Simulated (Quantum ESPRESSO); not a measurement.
# Density of states of LiC₁₂ monolayer

LiC₁₂ monolayer, a = 4.251 Å in the plane. An LDA calculation by Quantum ESPRESSO (a plane-wave cutoff of 544 eV and 12 × 12 × 1 k-points). The curves are smoothed (Gaussian, σ = 0.28 eV). Zero is the Fermi level.

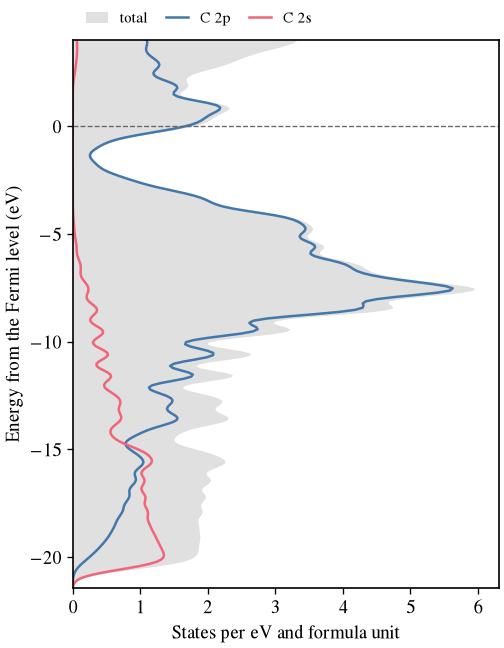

At the Fermi level the density of states is 1.9 states per eV and formula unit, nearly all C 2p (94 %). The tallest filled peak in the plot stands near −7.5 eV and is nearly all C 2p (94 %).

Measured cost of this study's runs, whether or not they are used above (LDA, LiC12, 13 atoms, k-mesh 12×12×1, cutoff 544.2 eV), all on 4 MPI ranks of Intel Xeon Platinum 8488C (Sapphire Rapids), shared host:

| program | run | wall time |
| --- | --- | --- |
| Quantum ESPRESSO's pw.x | SCF | 44 s |
| Quantum ESPRESSO's projwfc.x | projections | 2 s |

Each time is that of one step. Some steps read the files of earlier runs, which need not all be listed here.

[This study's Quantum ESPRESSO runs used version 7.5.]
